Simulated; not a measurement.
## V_Ga-H1 (−2) in a 64-atom cell of GaP (F-43m)

One charge state (−2) of a complex in GaP (F-43m), run in a cell of 64 host atoms with 1 Ga taken out and 1 H put in.

Main program and level: unnamed code; plane-wave PAW DFT, PBE; relaxation and single points of a defect supercell at fixed charge in a uniform background.

## Step 1: The structure

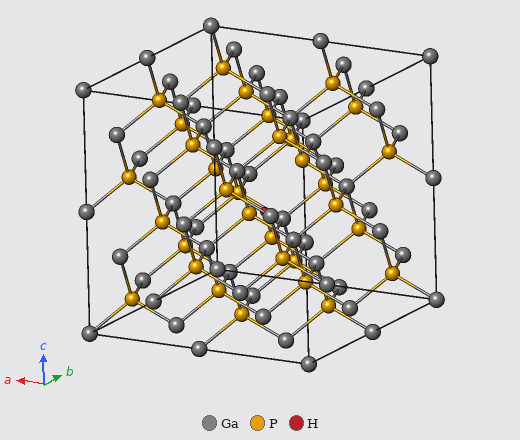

The cell as given, from a free direction (gallium grey, phosphorus orange, hydrogen red). Bonds to atoms that aren't drawn are left out. H lies hidden behind other atoms in this view. Some periodic images of atoms are drawn too.

The cell holds 64 atoms: 31 Ga, 32 P and 1 H. Its edges and angles: a = 11.012 Å, b = 11.012 Å, c = 11.012 Å, α = 90.0°, β = 90.0°, γ = 90.0°. It derives from GaP (space group F-43m). Nearest the centre at fractional (0.500, 0.500, 0.500): H64 at 0.94 Å, P31 at 2.38 Å, P46 at 2.38 Å, P53 at 2.38 Å, P8 at 2.38 Å, Ga34 at 3.89 Å, Ga12 at 3.89 Å, Ga19 at 3.89 Å. The cell carries charge −2.

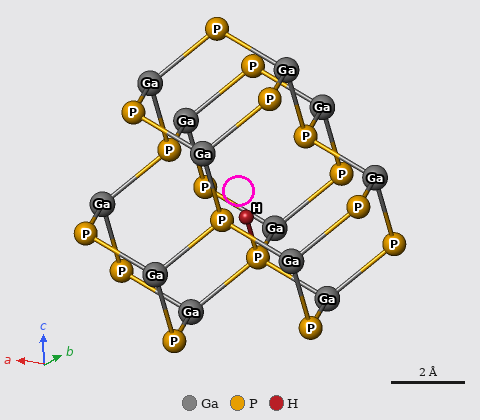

The atoms within 5 Å of the centre. A ring marks the centre wherever it is empty.

Screening for the image-charge correction: ε∞ = 10.63, ε0 = 12.86, from a response run on this crystal (DFPT, PBE) at that run's own cell.

The cell's shortest repeat is 11.0 Å.

## Step 2: Relaxing the atoms, PBE

Random displacements of about 0.05 Å break the site symmetry at the start, so that the relaxation can reach a distorted minimum if there is one. Forces are taken at the zone centre alone. The cell holds 2 electrons more than the neutral one, with a uniform background that keeps it neutral on the whole.

Input file qm2.relax_smeared/input.yaml:

```yaml
crystal:
  lattice:
    - [11.01196805, 0.0, 0.0]
    - [0.0, 0.0, -11.01196805]
    - [0.0, 11.01196805, 0.0]
  atoms:
    - { symbol: Ga, position: [0.0, 0.0, 0.0] }
    - { symbol: Ga, position: [0.0, 0.25, 0.25] }
    - { symbol: Ga, position: [0.25, 0.0, 0.25] }
    - { symbol: Ga, position: [0.25, 0.25, 0.0] }
    - { symbol: P, position: [0.125, 0.125, 0.375] }
    - { symbol: P, position: [0.125, 0.375, 0.125] }
    - { symbol: P, position: [0.375, 0.125, 0.125] }
    - { symbol: P, position: [0.375, 0.375, 0.375] }
    - { symbol: Ga, position: [0.0, 0.0, 0.5] }
    - { symbol: Ga, position: [0.0, 0.25, 0.75] }
    - { symbol: Ga, position: [0.25, 0.0, 0.75] }
    - { symbol: Ga, position: [0.25, 0.25, 0.5] }
    - { symbol: P, position: [0.125, 0.125, 0.875] }
    - { symbol: P, position: [0.125, 0.375, 0.625] }
    - { symbol: P, position: [0.375, 0.125, 0.625] }
    - { symbol: P, position: [0.375, 0.375, 0.875] }
    - { symbol: Ga, position: [0.0, 0.5, 0.0] }
    - { symbol: Ga, position: [0.0, 0.75, 0.25] }
    - { symbol: Ga, position: [0.25, 0.5, 0.25] }
    - { symbol: Ga, position: [0.25, 0.75, 0.0] }
    - { symbol: P, position: [0.125, 0.625, 0.375] }
    - { symbol: P, position: [0.125, 0.875, 0.125] }
    - { symbol: P, position: [0.375, 0.625, 0.125] }
    - { symbol: P, position: [0.375, 0.875, 0.375] }
    - { symbol: Ga, position: [0.0, 0.5, 0.5] }
    - { symbol: Ga, position: [0.0, 0.75, 0.75] }
    - { symbol: Ga, position: [0.25, 0.5, 0.75] }
    - { symbol: Ga, position: [0.25, 0.75, 0.5] }
    - { symbol: P, position: [0.125, 0.625, 0.875] }
    - { symbol: P, position: [0.125, 0.875, 0.625] }
    - { symbol: P, position: [0.375, 0.625, 0.625] }
    - { symbol: P, position: [0.375, 0.875, 0.875] }
    - { symbol: Ga, position: [0.5, 0.0, 0.0] }
    - { symbol: Ga, position: [0.5, 0.25, 0.25] }
    - { symbol: Ga, position: [0.75, 0.0, 0.25] }
    - { symbol: Ga, position: [0.75, 0.25, 0.0] }
    - { symbol: P, position: [0.625, 0.125, 0.375] }
    - { symbol: P, position: [0.625, 0.375, 0.125] }
    - { symbol: P, position: [0.875, 0.125, 0.125] }
    - { symbol: P, position: [0.875, 0.375, 0.375] }
    - { symbol: Ga, position: [0.5, 0.0, 0.5] }
    - { symbol: Ga, position: [0.5, 0.25, 0.75] }
    - { symbol: Ga, position: [0.75, 0.0, 0.75] }
    - { symbol: Ga, position: [0.75, 0.25, 0.5] }
    - { symbol: P, position: [0.625, 0.125, 0.875] }
    - { symbol: P, position: [0.625, 0.375, 0.625] }
    - { symbol: P, position: [0.875, 0.125, 0.625] }
    - { symbol: P, position: [0.875, 0.375, 0.875] }
    - { symbol: Ga, position: [0.5, 0.5, 0.0] }
    - { symbol: Ga, position: [0.5, 0.75, 0.25] }
    - { symbol: Ga, position: [0.75, 0.5, 0.25] }
    - { symbol: Ga, position: [0.75, 0.75, 0.0] }
    - { symbol: P, position: [0.625, 0.625, 0.375] }
    - { symbol: P, position: [0.625, 0.875, 0.125] }
    - { symbol: P, position: [0.875, 0.625, 0.125] }
    - { symbol: P, position: [0.875, 0.875, 0.375] }
    - { symbol: Ga, position: [0.5, 0.75, 0.75] }
    - { symbol: Ga, position: [0.75, 0.5, 0.75] }
    - { symbol: Ga, position: [0.75, 0.75, 0.5] }
    - { symbol: P, position: [0.625, 0.625, 0.875] }
    - { symbol: P, position: [0.625, 0.875, 0.625] }
    - { symbol: P, position: [0.875, 0.625, 0.625] }
    - { symbol: P, position: [0.875, 0.875, 0.875] }
    - { symbol: H, position: [0.450904, 0.450904, 0.450904] }
  host:
    repeats: [2, 2, 2]
    atoms:
      - { symbol: Ga, position: [0.0, 0.0, 0.0] }
      - { symbol: Ga, position: [0.0, 0.5, 0.5] }
      # ... 6 more atoms of the perfect host
total_charge: -2
basis:
  ecutwfc: 420
  xc_grid: 2
hamiltonian:
  xc: pbe
kpoints:
  mp_grid: { grid: [1, 1, 1] }
scf:
  occupations: { method: fermi_dirac, width: 0.01 }
  max_iter: 80
output:
  forces: true
  charged_corrections:
    epsilon: 10.63
    static_epsilon: 12.86
    defect_position: [0.5, 0.5, 0.5]
relax:
  f_tol: 0.01
  max_steps: 80
  random_displacement: { amplitude: 0.05, seed: 4443 }
checkpoint:
  write: "../qm2.relax_smeared.run"
  compress: false
  write_wavefunctions: true
  write_every: 100000
```

The run is started by

```
$ dft run input.yaml --threads 4 --pin off --max-ram 7536MiB --backend cpu --events-out ev --progress --plain --runs-dir out
```

Numbers of over 12 decimals in the logs are rounded to 6 here.

The log of the run:

```text
[... repeated set-up lines and file paths are left out, and long positions are rounded to six places ...]
Engine: dft, aarch64-unknown-linux-gnu
Pseudopotentials: kind: paw
Pseudopotential: Ga, paw, valence charge 13, recommended cutoff 420 eV (normal), Ga.paw
Pseudopotential: P, paw, valence charge 5, recommended cutoff 420 eV (normal), P.paw
Pseudopotential: H, paw, valence charge 1, recommended cutoff 420 eV (normal), H.paw
Functional definition: PBE
  parameter kappa = 0.804
  parameter beta = 0.066725
  exchange = pbe_x(kappa = kappa, mu = beta*pi^2/3)
  correlation = pbe_c(beta = beta)
Crystal: 64 atoms, lattice volume = 1335.349 Å³
Basis set: ecut = 420 eV, 26001 PW (Γ), exchange–correlation on 150×150×150 points (8 copies of the dense FFT grid, shifted against one another)
Bands: 347, of which v1, the nominal top of the filled ones, is band 283 counted from 1 (282 counted from 0)
Symmetry: 1 space group operations
k-points: 1
Non-local potential: Ga, projectors of the file, l = 0: 2, l = 1: 2, l = 2: 3, l = 3: 1
Non-local potential: P, projectors of the file, l = 0: 2, l = 1: 2, l = 2: 2
Non-local potential: H, projectors of the file, l = 0: 2, l = 1: 1
PAW form: soft (Blöchl's): semilocal exchange-correlation on the pseudo side does not see the compensation charge
PAW one-centre angular grid: Ga, 590 points (default); XC on 64 Gauss nodes
PAW one-centre angular grid: P, 110 points (default); XC on 64 Gauss nodes
PAW one-centre angular grid: H, 110 points (default); XC on 64 Gauss nodes
Initial density: superposition of atomic densities (neutral atoms scaled as one to the charged cell's electrons: chi_scale 0, normalization atom), corrected by the library's trained network
Initial wavefunctions: pseudopotential atomic-orbital guess
Functional: x = pbe(κ = 0.804, μ = 0.219515), c = pbe(β = 0.066725)
SCF iter   1: F=—  HF=-141476.830220 eV  |F-HF|=—  |Δ(HF+E_count)|=         —  Δρ=1.23e-2  dr2=2.40e0  ethr=1.77e-3  ⟨swp⟩=8.0  Hψ=1425  notcnv=0  defer=6
preconditioner: auto → Resta (q_TF=auto, 2.365 Å⁻¹)  ε∞=4.2  [insulator: Δε(μ)=1.116 eV  Ē_g=13.423 eV  σ=0.010 eV  W_gap=1.00  n_scr=304 (ndim 8)  ℏωp=24.2 eV  f_vac=0.016  D(μ)=0.00/eV (n_scr^D=0)  ε∞_Penn≈4.2]
SCF iter   2: F=—  HF=-141476.097568 eV  |F-HF|=—  |Δ(HF+E_count)|=   7.33e-1  Δρ=2.84e-3  dr2=1.51e-1  ethr=4.24e-4  ⟨swp⟩=3.0  Hψ=701  notcnv=0  defer=53
SCF iter   3: F=—  HF=-141476.000698 eV  |F-HF|=—  |Δ(HF+E_count)|=   9.69e-2  Δρ=1.93e-3  dr2=5.76e-2  ethr=2.66e-5  ⟨swp⟩=3.0  Hψ=592  notcnv=0  defer=53
SCF iter   4: F=—  HF=-141475.986920 eV  |F-HF|=—  |Δ(HF+E_count)|=   1.38e-2  Δρ=5.40e-4  dr2=3.73e-3  ethr=1.02e-5  ⟨swp⟩=3.0  Hψ=599  notcnv=0  defer=53
SCF iter   5: F=—  HF=-141475.990164 eV  |F-HF|=—  |Δ(HF+E_count)|=   3.24e-3  Δρ=2.33e-4  dr2=7.58e-4  ethr=6.59e-7  ⟨swp⟩=3.0  Hψ=590  notcnv=0  defer=53
SCF iter   6: F=—  HF=-141475.989656 eV  |F-HF|=—  |Δ(HF+E_count)|=   5.08e-4  Δρ=4.66e-5  dr2=5.87e-5  ethr=1.34e-7  ⟨swp⟩=2.0  Hψ=630  notcnv=0  defer=53
SCF iter   7: F=—  HF=-141475.989671 eV  |F-HF|=—  |Δ(HF+E_count)|=   1.49e-5  Δρ=2.11e-5  dr2=9.29e-6  ethr=1.04e-8  ⟨swp⟩=3.0  Hψ=570  notcnv=0  defer=53
SCF iter   8: F=—  HF=-141475.989681 eV  |F-HF|=—  |Δ(HF+E_count)|=   9.91e-6  Δρ=1.52e-5  dr2=3.10e-6  ethr=4.42e-10  ⟨swp⟩=5.0  Hψ=1414  notcnv=0
SCF iter   9: F=-141475.989680 eV  HF=-141475.989680 eV  |F-HF|=3.46e-8  |Δ(HF+E_count)|=   1.35e-6  Δρ=3.19e-6  dr2=2.10e-7  ethr=4.42e-10  ⟨swp⟩=4.0  Hψ=1200  notcnv=0
SCF 1 converged in 9 iterations: F = -141475.989680 eV  dr2 = 2.10e-7
  greatest PAW one-centre occupation: 0.995 electrons in one spin orbital (limit 2), on the Ga atom at site 27 (counted from 0), in its partial waves of l = 2
relax step   1: F+E_penalty+E_count = -141475.98967978 eV  Δ(F+E_penalty+E_count) = +0.000e0 eV  max|allowed force component| = 1.041e0 eV/Å  Δτ_max = 0.0000 Å  (9 SCF iters, dr2 threshold 2.50e-6 eV, accepted)
[... the SCF cycles and remarks between the steps are left out from here to the last step ...]
relax step   2: F+E_penalty+E_count = -141477.18386388 eV  Δ(F+E_penalty+E_count) = -1.194e0 eV  max|allowed force component| = 3.442e-1 eV/Å  Δτ_max = 0.1950 Å  (6 SCF iters, dr2 threshold 6.77e-5 eV, accepted)
relax step   3: F+E_penalty+E_count = -141477.31946384 eV  Δ(F+E_penalty+E_count) = -1.356e-1 eV  max|allowed force component| = 9.989e-2 eV/Å  Δτ_max = 0.0777 Å  (6 SCF iters, dr2 threshold 7.40e-6 eV, accepted)
relax step   4: F+E_penalty+E_count = -141477.32417848 eV  Δ(F+E_penalty+E_count) = -4.715e-3 eV  max|allowed force component| = 1.184e-2 eV/Å  Δτ_max = 0.0211 Å  (5 SCF iters, dr2 threshold 8.40e-7 eV, accepted)
SCF iter   1: F=—  HF=-141477.325232 eV  |F-HF|=—  |Δ(HF+E_count)|=         —  Δρ=1.54e-4  dr2=1.73e-4  ethr=3.21e-7  ⟨swp⟩=5.0  Hψ=870  notcnv=0  defer=53
SCF iter   2: F=—  HF=-141477.325214 eV  |F-HF|=—  |Δ(HF+E_count)|=   1.87e-5  Δρ=8.30e-5  dr2=4.90e-5  ethr=3.05e-8  ⟨swp⟩=2.0  Hψ=472  notcnv=0  defer=53
SCF iter   3: F=—  HF=-141477.324392 eV  |F-HF|=—  |Δ(HF+E_count)|=   8.21e-4  Δρ=9.43e-6  dr2=1.21e-6  ethr=8.65e-9  ⟨swp⟩=2.0  Hψ=421  notcnv=0  defer=53
SCF iter   4: F=—  HF=-141477.324392 eV  |F-HF|=—  |Δ(HF+E_count)|=   1.72e-7  Δρ=4.40e-6  dr2=2.07e-7  ethr=2.14e-10  ⟨swp⟩=3.0  Hψ=586  notcnv=0  defer=53
SCF iter   5: F=-141477.324392 eV  HF=-141477.324392 eV  |F-HF|=2.29e-8  |Δ(HF+E_count)|=   8.36e-8  Δρ=1.50e-6  dr2=3.04e-8  ethr=1.77e-11  ⟨swp⟩=5.0  Hψ=1233  notcnv=0
SCF 5 converged in 5 iterations: F = -141477.324392 eV  dr2 = 3.04e-8
relax step   5: F+E_penalty+E_count = -141477.32439221 eV  Δ(F+E_penalty+E_count) = -2.137e-4 eV  max|allowed force component| = 4.000e-3 eV/Å  Δτ_max = 0.0036 Å  (5 SCF iters, accepted)
NSCF: frozen V_eff on 1 k-points
the band table was solved once a step of the walk had ended and its energy, with any forces and stress, was formed, with the checks that follow a solve (1420 applications of the Hamiltonian). They found nothing against the state; [...]
SCF converged after 5 iterations
Free energy (F): -141477.324392 eV
Harris-Foulkes:  -141477.324392 eV  (|F-HF|=2.29e-8)
Internal energy: -141477.324392 eV  (E = F + TS)
E sigma→0 (E₀):  -141477.324392 eV
Fermi energy:    7.485980 eV
--- Per-component energies (eV) ---
  E_band       = -2048.947067
  E_kinetic    = 5863.826229
  E_local      = -69913.494944  (includes V_loc(G=0)·N_el)
  E_nonlocal   = 14271.743284
  E_hartree    = 32259.974519
  E_xc         = -4126.908572
  E_vxc        = -3764.935294  (∫ρ·V_xc dr)
  E_paw        = -79896.080469  (= ΣΔE_a)
  E_vpaw       = -13026.031286  (= ΣTr[D̂ρ^β])
  E_aug_tail   = -0.004102  (compensation charges beyond the density's cutoff)
  E_ewald      = -39936.380338
  E_smearing   = -0.000000  (= −TS)
  E_closure    = 0.000000  (closes the sum)
  E_deformation_potential = -25.721651  (in the stress; not in F)
  Σ components = -141477.324392   (vs F -141477.324392, Δ=0.00e0)
--- Forces (eV/Å), atoms counted from 1 ---
  atom   1  Ga     0.00020902     0.00010569     0.00073891
  atom   2  Ga    -0.00000541     0.00106505     0.00043842
  [... 5 atoms left out ...]
  atom   8  P     -0.00090536    -0.00019944     0.00082922
  [... 18 atoms left out ...]
  atom  27  Ga     0.00079879     0.00103853     0.00076161
  atom  28  Ga     0.00003310     0.00021031     0.00010792
  [... 2 atoms left out ...]
  atom  31  P      0.00257831    -0.00077098     0.00016348
  [... 2 atoms left out ...]
  atom  34  Ga    -0.00061625    -0.00050139     0.00072747
  [... 7 atoms left out ...]
  atom  42  Ga    -0.00027371    -0.00087189    -0.00217873
  [... 1 atom left out ...]
  atom  44  Ga     0.00030709     0.00044318    -0.00195440
  [... 1 atom left out ...]
  atom  46  P     -0.00068421    -0.00053748    -0.00063154
  [... 6 atoms left out ...]
  atom  53  P      0.00269821     0.00126625    -0.00091088
  [... 10 atoms left out ...]
  atom  64  H     -0.00016423    -0.00034452    -0.00162355
  max |Σ_I F_I| component: 3.13e-5 eV/Å
--- Charged-cell corrections in eV (Makov–Payne, q = -2.000 e, ε = 12.860) ---
  F (periodic)     = -141477.324392  (uncorrected; the corrections below are reported, never added to it)
  E_corr1          = +0.577007  (monopole, q²α_M/2εL)
  F Makov-Payne    = -141476.747386  (F + E_corr1; no measured alignment; for a localised charge, not one spread in a band: unchecked)
  no potential alignment in this run, which stands beside a crystal: run the host's input off dft write-host-input, and read the two finished runs by dft place-levels (neither reads a slab, a wire or a sheet, whose cell leaves a vacuum)
--- Band table (eV) ---
  k-point 0: bands = ["-8.1922", "-8.1921", "-8.1793", "-8.1779", [... 339 left out ...] "12.1176", "12.1390", "12.1391", "12.1716"]
--- Relaxed structure (5 steps of the walk, 5 accepted, 0 SCFs on fresh bases) ---
  F+E_penalty+E_count = -141477.32439221 eV   max|allowed force component| = 4.000e-3 eV/Å
  atoms:
    - { symbol: Ga, position: [0.000628, 4.612363627081041e-5, 0.000257] }
    - { symbol: Ga, position: [-0.000362, 0.251680, 0.251882] }
    [... 5 atoms left out ...]
    - { symbol: P, position: [0.365802, 0.365161, 0.365454] }
    [... 18 atoms left out ...]
    - { symbol: Ga, position: [0.255530, 0.507767, 0.746839] }
    - { symbol: Ga, position: [0.255623, 0.746614, 0.507965] }
    [... 2 atoms left out ...]
    - { symbol: P, position: [0.382676, 0.616194, 0.616459] }
    [... 2 atoms left out ...]
    - { symbol: Ga, position: [0.504262, 0.247425, 0.247662] }
    [... 7 atoms left out ...]
    - { symbol: Ga, position: [0.508333, 0.255013, 0.746843] }
    [... 1 atom left out ...]
    - { symbol: Ga, position: [0.747197, 0.254992, 0.507965] }
    [... 1 atom left out ...]
    - { symbol: P, position: [0.616815, 0.382124, 0.616438] }
    [... 6 atoms left out ...]
    - { symbol: P, position: [0.616691, 0.616142, 0.382375] }
    [... 10 atoms left out ...]
    - { symbol: H, position: [0.440302, 0.439518, 0.440065] }
```

Elapsed: 65 s, on 4 threads of Arm Neoverse V1, shared host; peak memory 1.6 GiB.

The steps of the relaxation:

| step | energy less that of the first step (eV) | largest force component (eV/Å) |
| --- | --- | --- |
| 1 | 0.0000 | 1.0407 |
| 2 | -1.1942 | 0.3442 |
| 3 | -1.3298 | 0.0999 |
| 4 | -1.3345 | 0.0118 |
| 5 | -1.3347 | 0.0040 |

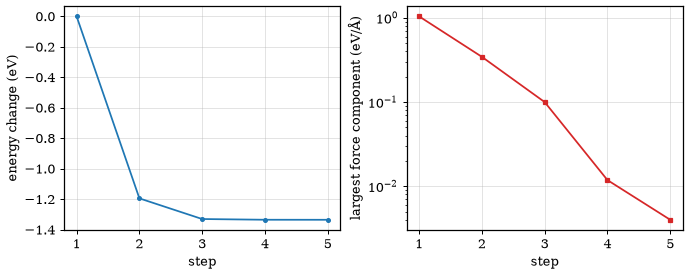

Energy and largest force along the relaxation.

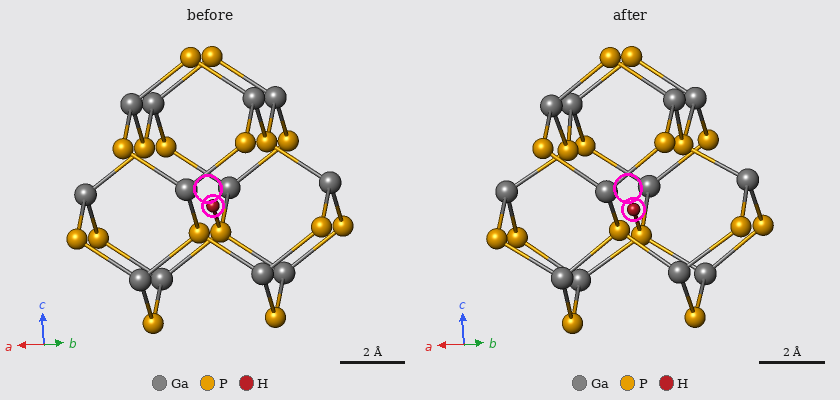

Before and after: the atoms that start within 5 Å of the centre. H64, which moves most, is ringed if it is among them. A ring with no atom in it marks the empty centre.

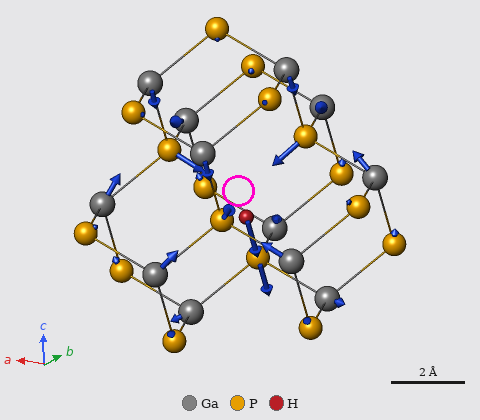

Displacements in the relaxation from the typed sites near the centre, exaggerated, the mean shift taken out; the longest in the cell stands for 0.21 Å. A ring marks the centre wherever it is empty.

The atoms that moved most (Å, from the sites as typed, ahead of the random displacement, the mean shift of all atoms taken out):

| atom | dx | dy | dz | length |
| --- | --- | --- | --- | --- |
| H64 | -0.119 | -0.117 | 0.121 | 0.206 |
| P8 | -0.103 | -0.103 | 0.104 | 0.179 |
| P53 | -0.093 | 0.083 | 0.093 | 0.156 |
| P46 | -0.092 | -0.092 | -0.083 | 0.155 |
| P31 | 0.083 | -0.092 | 0.092 | 0.154 |
| Ga50 | 0.090 | 0.059 | 0.032 | 0.113 |
| Ga42 | 0.090 | -0.033 | -0.060 | 0.113 |
| Ga51 | -0.033 | 0.060 | -0.090 | 0.113 |

The largest force component ends at 0.0040 eV/Å, within the tolerance of 0.01 eV/Å. The energy fell by 1.33 eV, counted from the randomly displaced start.

The atoms nearest to the centre after the run:

```
atom  distance (Å)
 H64         1.145
 P31         2.225
 P53         2.228
 P46         2.232
  P8         2.566
Ga57         3.807
Ga59         3.810
Ga58         3.812
Ga28         3.824
Ga27         3.827
Ga50         3.828
Ga42         3.831
Ga51         3.831
Ga44         3.834
```

Neighbours of the added atoms: H64: P8 1.42, P46 2.82, P53 2.82 Å.

(Part 1 of 2 ends here.)

[Logs are printed without paths, hosts, clocks, repeated set-up lines and the standing remarks that a program may print on its own settings, such as how far it seeks lower states.]

[Hosts, paths, dates, database ids (printed as entryN), source tags and the programs' standing remarks are cut or masked in the printed files.]

[A defect's name tells the site on which it was built; relaxed atoms can leave that site.]

[For some hosts the program warned that the k-mesh of the response run may be too coarse for force constants and the static dielectric constant; such warnings are not shown here.]
